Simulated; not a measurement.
# Be3CdSe: from a guess to a relaxed structure, part 4 of 4

The task: take a trial cell of Be3CdSe to zero force and stress.

DFT PBE, scalar-relativistic, plane waves, PAW. Earlier steps stand in the parts before.

**5. Final relaxation**

The end of the coarse run is made exact in the group found at a tolerance of 0.06 Å and reduced to its primitive cell.

input.yaml

```yaml
crystal:
  lattice:
    - [3.1861665366, 0.0, 0.0]
    - [0.0, 3.1861665366, 0.0]
    - [0.0, 0.0, 7.2034116869]
  atoms:
    - { symbol: Be, position: [0.5, 0.0, 0.257125381] }
    - { symbol: Be, position: [0.0, 0.5, 0.257125381] }
    - { symbol: Be, position: [0.0, 0.0, 0.5095581616] }
    - { symbol: Cd, position: [0.0, 0.0, 0.9507502964] }
    - { symbol: Se, position: [0.5, 0.5, 0.6336428] }
basis:
  ecutwfc: 420
kpoints:
  mp_grid: { grid: [12, 12, 6] }
hamiltonian:
  xc: pbe
scf:
  occupations: { method: gaussian, width: 0.1 }
output:
  forces: true
  stress: true
  eigenvalues: true
  write_density: true
  write_potential: true
  elf: true
  volumetric_format: npy
relax:
  adjacent_minimum: "off"
  f_tol: 0.01
  max_steps: 80
  cell: { stress_tol: 0.05 }
```

Command:

```sh
$ dft run input.yaml --threads 1 --pin off --max-ram 2560MiB --backend cpu --events-out ev --progress --plain --runs-dir out
```

The log of the run:

```text
Warning: RAYON_NUM_THREADS=1 ignored (pool sized by the plan → 1); use --threads N
Engine: dft, x86_64-unknown-linux-gnu
Pseudopotentials: kind: paw
Pseudopotential: Be, paw, valence charge 2, recommended cutoff 420 eV (normal), Be.paw
Pseudopotential: Cd, paw, valence charge 20, recommended cutoff 420 eV (normal), Cd.paw
Pseudopotential: Se, paw, valence charge 16, recommended cutoff 420 eV (normal), Se.paw
Functional definition: PBE
  parameter kappa = 0.804
  parameter beta = 0.06672455060314922
  exchange = pbe_x(kappa = kappa, mu = beta*pi^2/3)
  correlation = pbe_c(beta = beta)
Crystal: 5 atoms, lattice volume = 73.127 Å³
Basis set: ecut = 420 eV, 1425 PW (Γ), exchange–correlation on 48×48×100 points (8 copies of the dense FFT grid, shifted against one another)
Bands: 26, of which v1, the nominal top of the filled ones, is band 21 counted from 1 (20 counted from 0)
Symmetry: 8 space group operations
Space group: P4mm (ITA 99), of the structure as read, at distance tolerance 4.2e-5 Å
k-points: 112 of 864 (time reversal used)
Non-local potential: Be, projectors of the file, l = 0: 2, l = 1: 2, l = 2: 1
Non-local potential: Cd, projectors of the file, l = 0: 3, l = 1: 2, l = 2: 2, l = 3: 1
Non-local potential: Se, projectors of the file, l = 0: 2, l = 1: 2, l = 2: 3, l = 3: 1
PAW form: soft (Blöchl's): semilocal exchange-correlation on the pseudo side does not see the compensation charge
PAW one-centre angular grid: Be, 110 points (default); XC on 64 Gauss nodes
PAW one-centre angular grid: Cd, 590 points (default); XC on 64 Gauss nodes
PAW one-centre angular grid: Se, 590 points (default); XC on 64 Gauss nodes
Initial density: superposition of atomic densities (neutral atoms: chi_scale 0, normalization atom), corrected by the library's trained network
Initial wavefunctions: pseudopotential atomic-orbital guess
Functional: x = pbe(κ = 0.804, μ = 0.2195149727645171), c = pbe(β = 0.06672455060314922)
SCF iter   1: F=—  HF=-13999.956889 eV  |F-HF|=—  |Δ(HF+E_count)|=         —  Δρ=6.66e-3  dr2=1.94e-1  ethr=1.77e-3  ⟨swp⟩=5.7  Hψ=12458  notcnv=0
preconditioner: auto → Kerker (q_TF=auto, 2.487 Å⁻¹)  [metal: Δε(μ)=0.040 eV  Ē_g=9.643 eV  σ=0.100 eV  W_gap=0.22  n_scr=16 (ndim 8)  ℏωp=21.3 eV  f_vac=0.000  D(μ)=1.53/eV (n_scr^D=4)]
SCF iter   2: F=—  HF=-13999.939290 eV  |F-HF|=—  |Δ(HF+E_count)|=   1.76e-2  Δρ=3.61e-3  dr2=5.82e-2  ethr=4.63e-4  ⟨swp⟩=1.0  Hψ=3808  notcnv=0
SCF iter   3: F=—  HF=-13999.931676 eV  |F-HF|=—  |Δ(HF+E_count)|=   7.61e-3  Δρ=1.01e-3  dr2=3.56e-3  ethr=1.39e-4  ⟨swp⟩=1.6  Hψ=2921  notcnv=0
SCF iter   4: F=—  HF=-13999.930864 eV  |F-HF|=—  |Δ(HF+E_count)|=   8.12e-4  Δρ=5.98e-4  dr2=3.27e-4  ethr=8.48e-6  ⟨swp⟩=2.0  Hψ=4666  notcnv=0
SCF iter   5: F=—  HF=-13999.930804 eV  |F-HF|=—  |Δ(HF+E_count)|=   5.98e-5  Δρ=1.53e-4  dr2=4.36e-5  ethr=7.78e-7  ⟨swp⟩=2.0  Hψ=4140  notcnv=0
SCF iter   6: F=—  HF=-13999.930710 eV  |F-HF|=—  |Δ(HF+E_count)|=   9.39e-5  Δρ=5.17e-5  dr2=3.56e-6  ethr=1.04e-7  ⟨swp⟩=2.3  Hψ=3610  notcnv=0  defer=27
SCF iter   7: F=—  HF=-13999.930710 eV  |F-HF|=—  |Δ(HF+E_count)|=   2.81e-7  Δρ=1.94e-5  dr2=3.14e-7  ethr=8.49e-9  ⟨swp⟩=2.0  Hψ=4562  notcnv=0  defer=27
SCF iter   8: F=-13999.930709 eV  HF=-13999.930709 eV  |F-HF|=4.32e-8  |Δ(HF+E_count)|=   5.17e-8  Δρ=8.86e-6  dr2=6.28e-8  ethr=2.38e-10  ⟨swp⟩=10.0  Hψ=18903  notcnv=0
SCF 1 converged in 8 iterations: F = -13999.930709 eV  dr2 = 6.28e-8
relax step   1: F+E_penalty+E_count = -13999.93070943 eV  Δ(F+E_penalty+E_count) = +0.000e0 eV  max|allowed force component| = 8.220e-2 eV/Å  Δτ_max = 0.0000 Å  P = -0.128 GPa  Ω = 73.127 Å³  (8 SCF iters, dr2 threshold 1.00e-7 eV, accepted)
Crystal: 5 atoms, lattice volume = 72.309 Å³
Basis set: ecut = 420 eV, 1423 PW (Γ), exchange–correlation on 48×48×100 points (8 copies of the dense FFT grid, shifted against one another)
Initial density: handed on by an earlier stage of this run
Initial wavefunctions: those handed on with the density
iter 1 solved again at ethr=2.03e-5 eV; its pass at ethr=3.10e-3 eV (dr2=8.51e-3 eV) is discarded
SCF iter   1: F=—  HF=-13999.932564 eV  |F-HF|=—  |Δ(HF+E_count)|=         —  Δρ=3.45e-3  dr2=8.48e-3  ethr=2.03e-5  ⟨swp⟩=1.1  Hψ=14900  notcnv=0
preconditioner: auto → Kerker (q_TF=auto, 2.492 Å⁻¹)  [metal: Δε(μ)=0.021 eV  Ē_g=9.656 eV  σ=0.100 eV  W_gap=0.12  n_scr=16 (ndim 8)  ℏωp=21.4 eV  f_vac=0.000  D(μ)=1.54/eV (n_scr^D=4)]
SCF iter   2: F=—  HF=-13999.930835 eV  |F-HF|=—  |Δ(HF+E_count)|=   1.73e-3  Δρ=1.67e-3  dr2=2.79e-3  ethr=2.02e-5  ⟨swp⟩=1.3  Hψ=3223  notcnv=0
SCF iter   3: F=—  HF=-13999.930303 eV  |F-HF|=—  |Δ(HF+E_count)|=   5.33e-4  Δρ=2.77e-4  dr2=2.22e-4  ethr=6.65e-6  ⟨swp⟩=2.0  Hψ=4112  notcnv=0
SCF iter   4: F=—  HF=-13999.930152 eV  |F-HF|=—  |Δ(HF+E_count)|=   1.50e-4  Δρ=7.68e-5  dr2=1.06e-5  ethr=5.28e-7  ⟨swp⟩=2.2  Hψ=3565  notcnv=0
SCF iter   5: F=—  HF=-13999.930153 eV  |F-HF|=—  |Δ(HF+E_count)|=   2.16e-7  Δρ=3.56e-5  dr2=2.16e-6  ethr=2.52e-8  ⟨swp⟩=2.0  Hψ=4811  notcnv=0
SCF iter   6: F=-13999.930151 eV  HF=-13999.930151 eV  |F-HF|=1.13e-7  |Δ(HF+E_count)|=   1.31e-6  Δρ=1.63e-5  dr2=3.25e-7  ethr=1.01e-9  ⟨swp⟩=5.8  Hψ=18537  notcnv=0
SCF 2 converged in 6 iterations: F = -13999.930151 eV  dr2 = 3.25e-7
relax step   2: F+E_penalty+E_count = -13999.93015124 eV  Δ(F+E_penalty+E_count) = +5.582e-4 eV  max|allowed force component| = 1.030e-1 eV/Å  Δτ_max = 0.0398 Å  P = +0.386 GPa  Ω = 72.309 Å³  energy of the carried Pulay correction = +1.830e-4 eV  (6 SCF iters, dr2 threshold 4.22e-7 eV, rejected (line search))
Crystal: 5 atoms, lattice volume = 72.898 Å³
iter 1 solved again at ethr=1.24e-5 eV; its pass at ethr=3.10e-3 eV (dr2=5.21e-3 eV) is discarded
SCF iter   1: F=—  HF=-13999.933694 eV  |F-HF|=—  |Δ(HF+E_count)|=         —  Δρ=2.15e-3  dr2=5.16e-3  ethr=1.24e-5  ⟨swp⟩=1.4  Hψ=14348  notcnv=0
preconditioner: auto → Kerker (q_TF=auto, 2.489 Å⁻¹)  [metal: Δε(μ)=0.064 eV  Ē_g=9.645 eV  σ=0.100 eV  W_gap=0.33  n_scr=16 (ndim 8)  ℏωp=21.3 eV  f_vac=0.000  D(μ)=1.57/eV (n_scr^D=8)]
SCF iter   2: F=—  HF=-13999.932864 eV  |F-HF|=—  |Δ(HF+E_count)|=   8.30e-4  Δρ=1.05e-3  dr2=1.80e-3  ethr=1.23e-5  ⟨swp⟩=1.0  Hψ=2912  notcnv=0
SCF iter   3: F=—  HF=-13999.932572 eV  |F-HF|=—  |Δ(HF+E_count)|=   2.92e-4  Δρ=1.90e-4  dr2=1.59e-4  ethr=4.28e-6  ⟨swp⟩=2.9  Hψ=4761  notcnv=0
SCF iter   4: F=—  HF=-13999.932561 eV  |F-HF|=—  |Δ(HF+E_count)|=   1.14e-5  Δρ=9.49e-5  dr2=2.35e-5  ethr=3.78e-7  ⟨swp⟩=2.0  Hψ=4782  notcnv=0
SCF iter   5: F=—  HF=-13999.932427 eV  |F-HF|=—  |Δ(HF+E_count)|=   1.34e-4  Δρ=4.18e-5  dr2=1.78e-6  ethr=5.61e-8  ⟨swp⟩=2.0  Hψ=4807  notcnv=0
SCF iter   6: F=—  HF=-13999.932436 eV  |F-HF|=—  |Δ(HF+E_count)|=   9.56e-6  Δρ=1.13e-5  dr2=1.59e-7  ethr=4.23e-9  ⟨swp⟩=2.3  Hψ=4812  notcnv=0
SCF iter   7: F=—  HF=-13999.932436 eV  |F-HF|=—  |Δ(HF+E_count)|=   1.37e-8  Δρ=4.82e-6  dr2=1.73e-8  ethr=3.78e-10  ⟨swp⟩=2.2  Hψ=4210  notcnv=0
SCF iter   8: F=—  HF=-13999.932436 eV  |F-HF|=—  |Δ(HF+E_count)|=   1.82e-9  Δρ=2.23e-6  dr2=2.92e-9  ethr=4.13e-11  ⟨swp⟩=2.0  Hψ=5080  notcnv=0
SCF iter   9: F=—  HF=-13999.932436 eV  |F-HF|=—  |Δ(HF+E_count)|=  8.73e-11  Δρ=6.15e-7  dr2=3.50e-10  ethr=6.95e-12  ⟨swp⟩=2.0  Hψ=4772  notcnv=0
SCF iter  10: F=-13999.932436 eV  HF=-13999.932436 eV  |F-HF|=0.00e0  |Δ(HF+E_count)|=  6.18e-11  Δρ=1.52e-7  dr2=2.11e-11  ethr=1.00e-12  ⟨swp⟩=5.3  Hψ=12455  notcnv=0
SCF 3 converged in 10 iterations: F = -13999.932436 eV  dr2 = 2.11e-11
relax step   3: F+E_penalty+E_count = -13999.93243624 eV  Δ(F+E_penalty+E_count) = -1.727e-3 eV  max|allowed force component| = 1.957e-2 eV/Å  Δτ_max = 0.0178 Å  P = -0.032 GPa  Ω = 72.898 Å³  energy of the carried Pulay correction = +5.090e-5 eV  (10 SCF iters, accepted)
Crystal: 5 atoms, lattice volume = 72.877 Å³
iter 1 solved again at ethr=2.20e-7 eV; its pass at ethr=3.10e-3 eV (dr2=9.26e-5 eV) is discarded
SCF iter   1: F=—  HF=-13999.932616 eV  |F-HF|=—  |Δ(HF+E_count)|=         —  Δρ=1.77e-4  dr2=9.33e-5  ethr=2.20e-7  ⟨swp⟩=2.2  Hψ=12753  notcnv=0
preconditioner: auto → Kerker (q_TF=auto, 2.489 Å⁻¹)  [metal: Δε(μ)=0.060 eV  Ē_g=9.635 eV  σ=0.100 eV  W_gap=0.32  n_scr=16 (ndim 8)  ℏωp=21.3 eV  f_vac=0.000  D(μ)=1.58/eV (n_scr^D=8)]
SCF iter   2: F=—  HF=-13999.932511 eV  |F-HF|=—  |Δ(HF+E_count)|=   1.05e-4  Δρ=9.89e-5  dr2=3.09e-5  ethr=2.20e-7  ⟨swp⟩=1.0  Hψ=2912  notcnv=0
SCF iter   3: F=—  HF=-13999.932508 eV  |F-HF|=—  |Δ(HF+E_count)|=   3.29e-6  Δρ=2.80e-5  dr2=2.71e-6  ethr=7.36e-8  ⟨swp⟩=2.2  Hψ=4328  notcnv=0
SCF iter   4: F=—  HF=-13999.932493 eV  |F-HF|=—  |Δ(HF+E_count)|=   1.43e-5  Δρ=1.35e-5  dr2=3.86e-7  ethr=6.45e-9  ⟨swp⟩=2.0  Hψ=4812  notcnv=0
SCF iter   5: F=-13999.932493 eV  HF=-13999.932493 eV  |F-HF|=9.52e-9  |Δ(HF+E_count)|=   7.06e-8  Δρ=3.52e-6  dr2=1.38e-8  ethr=5.70e-11  ⟨swp⟩=5.8  Hψ=16223  notcnv=0
SCF 4 converged in 5 iterations: F = -13999.932493 eV  dr2 = 1.38e-8
relax step   4: F+E_penalty+E_count = -13999.93249310 eV  Δ(F+E_penalty+E_count) = -5.686e-5 eV  max|allowed force component| = 4.975e-3 eV/Å  Δτ_max = 0.0033 Å  P = -0.013 GPa  Ω = 72.877 Å³  energy of the carried Pulay correction = +5.571e-5 eV  (5 SCF iters, dr2 threshold 2.39e-8 eV, accepted)
Basis set: ecut = 420 eV, 1423 PW (Γ), exchange–correlation on 48×48×96 points (8 copies of the dense FFT grid, shifted against one another)
Initial wavefunctions: pseudopotential atomic-orbital guess (no wavefunctions were taken with the density)
iter 1 solved again at ethr=4.91e-7 eV; its pass at ethr=3.10e-3 eV (dr2=2.06e-4 eV) is discarded
SCF iter   1: F=—  HF=-13999.932583 eV  |F-HF|=—  |Δ(HF+E_count)|=         —  Δρ=9.57e-6  dr2=2.58e-8  ethr=4.91e-7  ⟨swp⟩=2.4  Hψ=18193  notcnv=0
eigensolver tolerance schedule: the retry pair's looser diagonalisation over-reported the residual by 8011.39 of it (diagonalisation noise at an unbounded share of the residual, at the tolerance the schedule requests for it); recorded, not acted on — ethr = c·dr2/N_el stays at c = 1.0e-1
preconditioner: auto → Kerker (q_TF=auto, 2.489 Å⁻¹)  [metal: Δε(μ)=0.056 eV  Ē_g=9.634 eV  σ=0.100 eV  W_gap=0.30  n_scr=16 (ndim 8)  ℏωp=21.3 eV  f_vac=0.000  D(μ)=1.58/eV (n_scr^D=8)]
SCF iter   2: F=—  HF=-13999.932435 eV  |F-HF|=—  |Δ(HF+E_count)|=   1.48e-4  Δρ=4.61e-6  dr2=6.61e-9  ethr=6.13e-11  ⟨swp⟩=2.7  Hψ=5673  notcnv=0
SCF iter   3: F=—  HF=-13999.932435 eV  |F-HF|=—  |Δ(HF+E_count)|=   2.67e-9  Δρ=2.47e-6  dr2=3.11e-9  ethr=1.57e-11  ⟨swp⟩=2.0  Hψ=3913  notcnv=0
SCF iter   4: F=—  HF=-13999.932435 eV  |F-HF|=—  |Δ(HF+E_count)|=   1.31e-9  Δρ=5.42e-7  dr2=4.42e-10  ethr=7.41e-12  ⟨swp⟩=2.6  Hψ=4068  notcnv=0
SCF iter   5: F=—  HF=-13999.932435 eV  |F-HF|=—  |Δ(HF+E_count)|=  4.55e-11  Δρ=2.43e-7  dr2=6.16e-11  ethr=1.05e-12  ⟨swp⟩=2.0  Hψ=4727  notcnv=0
SCF iter   6: F=-13999.932435 eV  HF=-13999.932435 eV  |F-HF|=3.64e-12  |Δ(HF+E_count)|=  7.28e-12  Δρ=4.92e-8  dr2=1.62e-12  ethr=1.00e-12  ⟨swp⟩=5.0  Hψ=11449  notcnv=0
SCF 5 converged in 6 iterations: F = -13999.932435 eV  dr2 = 1.62e-12
relax step   5: F+E_penalty+E_count = -13999.93243548 eV  Δ(F+E_penalty+E_count) = +5.762e-5 eV  max|allowed force component| = 4.922e-3 eV/Å  Δτ_max = 0.0000 Å  P = -0.013 GPa  Ω = 72.877 Å³  stress off target by 1.80e-2 GPa  SCF on the basis re-selected at this cell (its energy is not comparable with the rows above)  (6 SCF iters)
basis re-selected at this cell: Δ(F+E_penalty+E_count) = +5.762e-5 eV, ΔP = -0.000 GPa vs the last step (what re-selecting the basis moved, of the pressure what is left beyond the Pulay correction that the steps carried, after the strain that the cell walked since its last selection, with what the two solves' SCF thresholds leave and, on support functions, any second-order correction that the steps lacked; it is no measure of the basis error at this ecutwfc). The dense FFT grid was sized anew with the basis: this SCF ran on 24×24×48 points, the steps before it on 24×24×50, so part of this shift can come from that change (see relax.cell in the input reference). This SCF's stress stands 1.80e-2 GPa from its target on what of the cell is left free (relax.cell.stress_tol is 5.00e-2 GPa) and its largest allowed force component is 4.92e-3 eV/Å (relax.f_tol is 1.00e-2 eV/Å): within both
SCF converged after 6 iterations
Free energy (F): -13999.932435 eV
Harris-Foulkes:  -13999.932435 eV  (|F-HF|=3.64e-12)
Internal energy: -13999.924553 eV  (E = F + TS)
E sigma→0 (E₀):  -13999.928494 eV
Entropy (-TS):   -0.007883 eV (-1.577 meV/atom)
Fermi energy:    10.039582 eV
--- Per-component energies (eV) ---
  E_band       = -810.442832
  E_kinetic    = 679.237028
  E_local      = -6905.512604  (includes V_loc(G=0)·N_el)
  E_nonlocal   = -549.617605
  E_hartree    = 3334.540139
  E_xc         = -338.046442
  E_vxc        = -379.482663  (∫ρ·V_xc dr)
  E_paw        = -6172.083424  (= ΣΔE_a)
  E_vpaw       = -324.146636  (= ΣTr[D̂ρ^β])
  E_aug_tail   = -0.000579  (compensation charges beyond the density's cutoff)
  E_ewald      = -4048.441067
  E_smearing   = -0.007883  (= −TS)
  E_closure    = 0.000000  (closes the sum)
  Σ components = -13999.932435   (vs F -13999.932435, Δ=0.00e0)
--- Forces (eV/Å), atoms counted from 1 ---
  atom   1  Be    -0.00000000    -0.00000000    -0.00108841
  atom   2  Be     0.00000000     0.00000000    -0.00108841
  atom   3  Be     0.00000000     0.00000000     0.00469371
  atom   4  Cd     0.00000000    -0.00000000     0.00240378
  atom   5  Se     0.00000000     0.00000000    -0.00492184
  max |Σ_I F_I| component: 1.18e-6 eV/Å
--- Stress (GPa, compression-positive) ---
       -0.017967       0.000000       0.000000
        0.000000      -0.017967       0.000000
        0.000000       0.000000      -0.003336
  P = ⅓ Tr σ = -0.0131 GPa (-0.131 kbar)
--- Band table (eV; the first three rows and the last of 112) ---
  k-point 0: bands = ["-92.8529", "-53.9111", "-53.8965", "-53.8965", "-38.0715", "-38.0679", "-38.0676", "-38.0676", "-38.0640", "-5.0118", "0.7065", "0.9035", "1.3708", "1.3708", "1.6032", "1.9534", "2.8589", "8.4097", "8.4097", "8.8658", "10.3252", "12.1261", "12.1261", "13.1854", "14.9218", "16.3036"]
  k-point 1: bands = ["-92.8529", "-53.9111", "-53.8965", "-53.8965", "-38.0715", "-38.0679", "-38.0676", "-38.0676", "-38.0640", "-5.0098", "0.7065", "0.9003", "1.3705", "1.3705", "1.6033", "1.6906", "3.3206", "7.9950", "8.4226", "8.4226", "11.1124", "12.0674", "12.0674", "13.2326", "14.9232", "16.3994"]
  k-point 2: bands = ["-92.8529", "-53.9111", "-53.8965", "-53.8965", "-38.0715", "-38.0679", "-38.0676", "-38.0676", "-38.0640", "-5.0057", "0.7065", "0.8909", "1.3699", "1.3699", "1.3980", "1.6033", "4.1911", "6.7311", "8.4490", "8.4490", "11.9544", "11.9544", "11.9739", "13.4160", "14.9260", "16.7393"]
  k-point 111: bands = ["-92.8516", "-53.9097", "-53.9097", "-53.9090", "-38.0691", "-38.0691", "-38.0680", "-38.0674", "-38.0584", "-2.2705", "0.9105", "0.9530", "0.9530", "1.2942", "1.8426", "4.0803", "4.0803", "6.0363", "6.9068", "8.8730", "9.0699", "9.0699", "9.2015", "12.1661", "12.1661", "13.0097"]
--- Relaxed structure (4 steps of the walk, 3 accepted, 1 SCFs on fresh bases) ---
  F+E_penalty+E_count = -13999.93243548 eV   max|allowed force component| = 4.922e-3 eV/Å   (the final SCF, on the basis selected at the relaxed cell)
  cell:  # Å, volume = 72.8768 Å³
    - [3.188883143904796, 0.0, -1.9369771409989066e-32]
    - [0.0, 3.188883143904796, 0.0]
    - [-4.379194751577215e-32, 0.0, 7.166580156368199]
  atoms:
    - { symbol: Be, position: [0.49999999999999994, 0.0, 0.25594434878830136] }
    - { symbol: Be, position: [3.4454572781753567e-34, 0.49999999999999994, 0.25594434878830136] }
    - { symbol: Be, position: [4.654389656482519e-34, 0.0, 0.512491774779357] }
    - { symbol: Cd, position: [-3.644931120596035e-33, 0.0, 0.9484865490182699] }
    - { symbol: Se, position: [0.49999999999999994, 0.49999999999999994, 0.63533499862577] }
```

Run time: 91 s. Hardware: 1 thread of Intel Xeon at 2.70GHz, shared host; peak memory 0.5 GiB.

Step by step:

```
step  energy from step 1 (eV/cell)  largest force component (eV/Å)  pressure (GPa)  volume (Å³)
   1                        0.0000                          0.0822           -0.13        73.13
   2                        0.0006                          0.1030            0.39        72.31
   3                       -0.0017                          0.0196           -0.03        72.90
   4                       -0.0018                          0.0050           -0.01        72.88
   5                       -0.0017                          0.0049           -0.01        72.88
```

Step 1 is the start. Step 5 repeats the geometry before it on a plane-wave basis chosen anew for that cell, so its energy need not be comparable with the rows above. Step 2 was tried and not accepted.

|  | before | after | change |
| --- | --- | --- | --- |
| a (Å) | 3.186 | 3.189 | +0.1 % |
| b (Å) | 3.186 | 3.189 | +0.1 % |
| c (Å) | 7.203 | 7.167 | -0.5 % |
| volume (Å³/atom) | 14.63 | 14.58 | -0.3 % |
| shortest distance (Å) | 2.253 | 2.255 | +0.1 % |
| space group (0.01 Å) | P4mm | P4mm | same |

Forces and stress were held to the start's 8 operations: a distortion of lower symmetry was not tested.

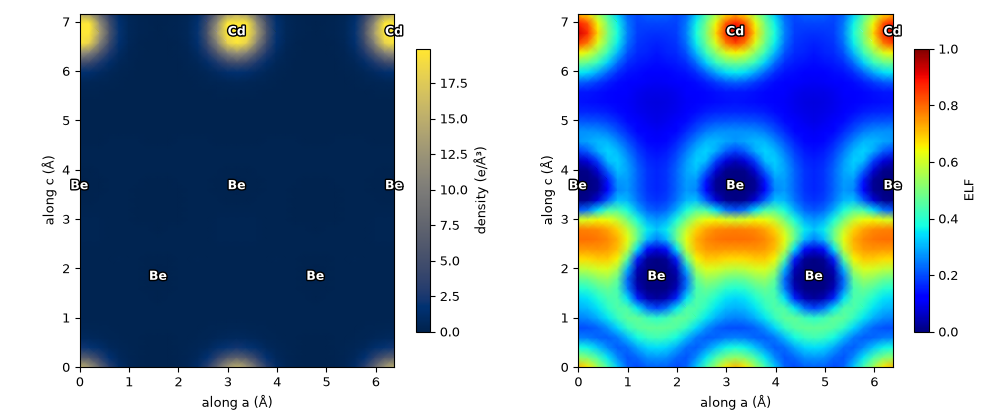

Density (left) and ELF (right) in a lattice plane of the grid's cell (edges 3.19 and 7.17 Å, at 0.000 of the third edge), which holds Be and Cd. Only atoms in the plane are labelled; the density scale stops at 19.91 e/Å³. Both are smooth fields of the valence electrons: close to the nuclei they are not physical.

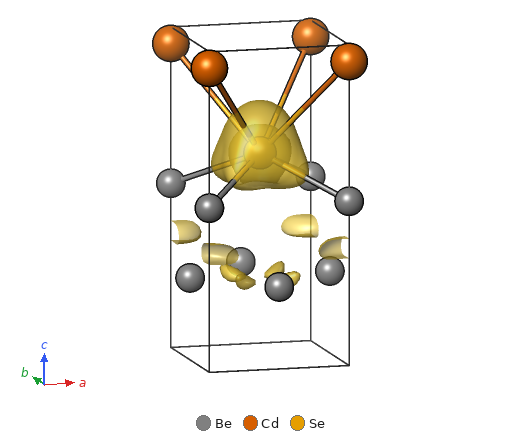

Surface of ELF = 0.75, drawn in one cell.

The highest ELF values outside the cores: 0.82 beside Se, off the lines to its neighbours, 0.8 Å from Se; 0.81 on the Se–Be line, 0.9 Å from Se; 0.79 beside Be, off the lines to its neighbours, 1.1 Å from Be.

**6. The same system, input altered**

input.yaml

```yaml
crystal:
  lattice:
    - [3.1888831439, 0.0, 0.0]
    - [0.0, 3.1888831439, 0.0]
    - [0.0, 0.0, 7.1665801564]
  atoms:
    - { symbol: Be, position: [0.5, 0.0, 0.2559443488] }
    - { symbol: Be, position: [0.0, 0.5, 0.2559443488] }
    - { symbol: Be, position: [0.0, 0.0, 0.5124917748] }
    - { symbol: Cd, position: [0.0, 0.0, 0.948486549] }
    - { symbol: Se, position: [0.5, 0.5, 0.6353349986] }
basis:
  ecutwfc: "120 eV"
kpoints:
  mp_grid: { grid: [12, 12, 6] }
hamiltonian:
  xc: pbe
scf:
  occupations: { method: gaussian, width: 0.1 }
  max_iter: 80
output:
  forces: true
  eigenvalues: true
  stress: true
```

Command:

```sh
$ dft run input.yaml --threads 1 --pin off --max-ram 2560MiB --backend cpu --events-out ev --progress --plain --runs-dir out
```

The log of the run (excerpt; [...] marks lines left out):

```text
Warning: basis.ecutwfc = 120 eV is below the records' recommended 420 eV, and the density's cutoff is lower with it unless basis.ecutrho_ratio is high enough to keep the records' density cutoff: compare with a run at a higher cutoff
Warning: RAYON_NUM_THREADS=1 ignored (pool sized by the plan → 1); use --threads N
[...]
[... 3 set-up lines as earlier in the session ...]
[...]
Fermi energy:    10.646554 eV
[...]
--- Forces (eV/Å), atoms counted from 1 ---
  atom   1  Be     0.00000000     0.00000000     0.16854853
  atom   2  Be    -0.00000000     0.00000000     0.16854853
  atom   3  Be     0.00000000     0.00000000     0.92603681
  atom   4  Cd    -0.00000000    -0.00000000    -2.35227463
  atom   5  Se     0.00000000     0.00000000     1.08849539
[...]
--- Stress (GPa, compression-positive) ---
      -22.234342       0.000000      -0.000000
        0.000000     -22.234342       0.000000
       -0.000000       0.000000     -15.032373
  P = ⅓ Tr σ = -19.8337 GPa (-198.337 kbar)
--- Band table (eV; the first three rows and the last of 112) ---
[... band rows left out ...]
[...]
```

It took 5.5 s on 1 thread of Intel Xeon at 2.70GHz, shared host; peak memory 0.36 GiB.

**7. Can this result be trusted?**

The program finished normally, with warnings (cutoff below recommended). It gives a pressure of -20 GPa and a largest force of 2.4 eV/Å, far from the sound run.

The suspect setting: basis.ecutwfc is 120 eV. The basis cutoff is far too low: the plane waves can't represent the orbitals near the cores. The potentials' recommended cutoff is 420 eV.

The way back: set basis.ecutwfc to 420.

| run | ending | energy change | pressure (GPa) | gap (eV) | force (eV/Å) | cycles | time |
| --- | --- | --- | --- | --- | --- | --- | --- |
| step 5 | converged | 0 | 0.0 | 0.00 | 0.00 | - | 91 s |
| altered | converged | +51.34 eV/atom | -19.8 | 0.00 | 2.35 | 12 | 5.5 s |

Changing the cutoff moves the energy by +51.34 eV/atom, and the pressure goes from 0.0 to -19.8 GPa and the largest force goes from 0.00 to 2.35 eV/Å. The lower cutoff gives the higher energy: the smaller basis describes the state less well. The log warns that the cutoff is under what these potentials recommend, so the shift is basis error.

**8. Results**

What follows sums up all 4 parts. Changes of volume or cell count from the first structure of part 1.

| quantity | value |
| --- | --- |
| symmetry at the end (tolerance 0.05 Å) | space group P4mm (No. 99) |
| conventional cell | a = 3.189 Å, b = 3.189 Å, c = 7.167 Å, α = 90.00°, β = 90.00°, γ = 90.00° |
| volume | 14.58 Å³/atom |
| energy over the elements | +0.38 eV/atom |
| gap on the mesh | none (metal) |

What this shows: The space group P4mm (No. 99) is kept, and the volume per atom shrinks by 0.6 % from the first guess. With a positive formation energy it can't be a ground state. No finished test with a distortion of lower symmetry is shown, so the end may be a saddle point. Spin polarisation is off in the runs that give these values; a magnetic solution could lie lower.
